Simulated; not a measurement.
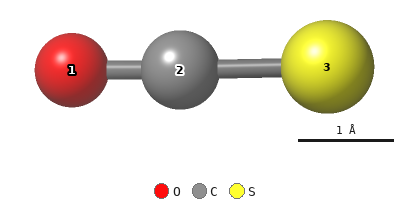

The structure (ball-and-stick view, seen on its broad side; atoms are numbered from 1 in the order of the input). Bond lengths as drawn: C–O 1.15 Å and C–S 1.56 Å.

COS: single-point calculation

COS, computed with RKS PBE0-D4/def2-TZVPPD.

The input adds 5 ghost centres (basis functions without nuclei or electrons, not drawn) at the places of a partner molecule, so the energy is that in the basis of the pair. The geometry: rigid move from PBE0-D4/def2-TZVP.

**Input file**
```yaml
crystal:
  periodic: [false, false, false]
  atoms:
    - {symbol: O, position_ang: [0.435017, 0.990554, 3.125784]}
    - {symbol: C, position_ang: [0.073143, -0.066004, 2.850274]}
    - {symbol: S, position_ang: [-0.419021, -1.505507, 2.504051]}
basis:
  gaussian:
    orbitals: "def2-TZVPPD.json"
    ghost_atoms:
      - {symbol: C, position_ang: [-0.029856, 0.060050, -1.488929]}
      - {symbol: F, position_ang: [0.291684, 0.906490, -0.449738]}
      - {symbol: H, position_ang: [-0.840115, 0.504591, -2.070606]}
      - {symbol: H, position_ang: [-0.348332, -0.899898, -1.077145]}
      - {symbol: H, position_ang: [0.850873, -0.077563, -2.119686]}
hamiltonian: {xc: pbe0, dispersion: d4}
```

Machine: 4 threads of Arm Neoverse V1, 23 GiB of memory available, shared host.

Launch command:
```bash
dft run in.yaml --threads 4 --pin off --events-out ev --progress --plain --max-ram 9574MiB
```

**What the program printed**
```
Functional definition: PBE0
  name "PBE0"
  cite "Adamo & Barone, J. Chem. Phys. 110, 6158 (1999) doi:10.1063/1.478522"
  cite "Perdew, Burke & Ernzerhof, Phys. Rev. Lett. 77, 3865 (1996) doi:10.1103/PhysRevLett.77.3865"
  parent pbe
  parameter a = 0.25
  parameter kappa = 0.804
  parameter beta = 0.06672455060314922
  exchange = (1 - a)*pbe_x(kappa = kappa, mu = beta*pi^2/3) + a*exact_x
  correlation = pbe_c(beta = beta)
1218 factors; their error is unknown
mean field evaluation 1: about -13910.6557 eV, gradient 4.4e1 eV
mean field evaluation 2: about -13895.8010 eV, gradient 9.4e1 eV
mean field evaluation 4: about -13914.0681 eV, gradient 6.9e0 eV
mean field evaluation 8: about -13914.2194 eV, gradient 1.7e-1 eV
mean field -13914.21941631 eV, -511.3381321529 hartree, gradient 1.3e-5 eV, S^2 0.000000; 0 other end points of the search recorded, 0 dependent functions left out
reference -13914.21945577 eV, -511.3381336029 hartree; 15, 15 occupied and 241, 241 virtual orbitals, 1218 factors
Total energy: -13914.25845183 eV, -511.3395666816 hartree
```

**Summary**

```json
{"quantity": "outcome", "value": "converged"}
{"quantity": "total energy", "value": "−13914.2585 eV"}
{"quantity": "mean-field energy", "value": "−13914.2195 eV"}
{"quantity": "dispersion energy", "value": "−0.0390 eV"}
{"quantity": "SCF solution under orbital rotations", "value": "stable"}
{"quantity": "wall time", "value": "1.8 s (CPU time 6.3 s)"}
{"quantity": "peak memory", "value": "0.49 GiB"}
```
